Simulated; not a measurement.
# How the atoms sit in Li₂PdO₃

Li₂PdO₃, monoclinic, space group C2/m (No. 12), with a = 5.109 Å, b = 8.836 Å, c = 5.060 Å and β = 109.7°. This is the relaxed structure, by PBEsol.

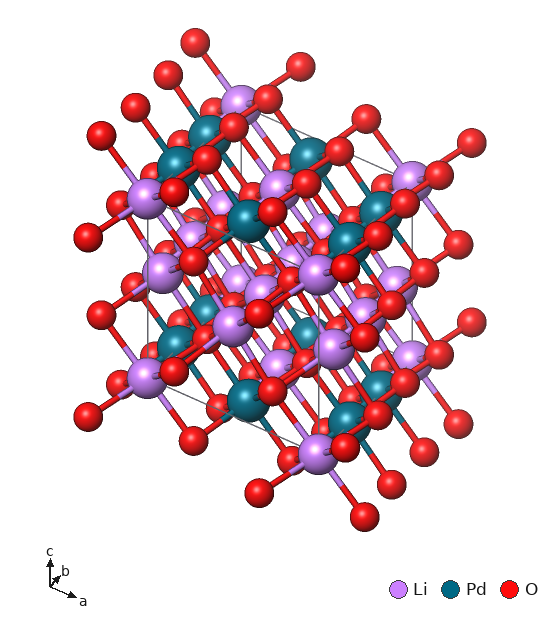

Atoms beyond the cell are drawn where they complete the neighbours of those inside.

Each Li has six O neighbours, 2.06–2.16 Å away, at the corners of an octahedron. Each Pd has six O neighbours, 2.00–2.01 Å away, at the corners of an octahedron. The LiO₆ octahedra share edges and corners with one another. The PdO₆ octahedra share edges with one another. Each O is bound to four Li and two Pd. Taken together, the bonds run through the whole crystal in three dimensions.

With 4 formula units in a cell of 215.1 Å³ the density is 5.20 g/cm³. Whether Li₂PdO₃ takes this structure at room conditions isn't tested here.

Cost of the run (cell relaxation, PBEsol, Li2PdO3, 12 atoms, k-mesh 6×6×6, cutoff 420 eV): 1.7 min of wall time on 1 thread of Arm Neoverse V2, shared host.
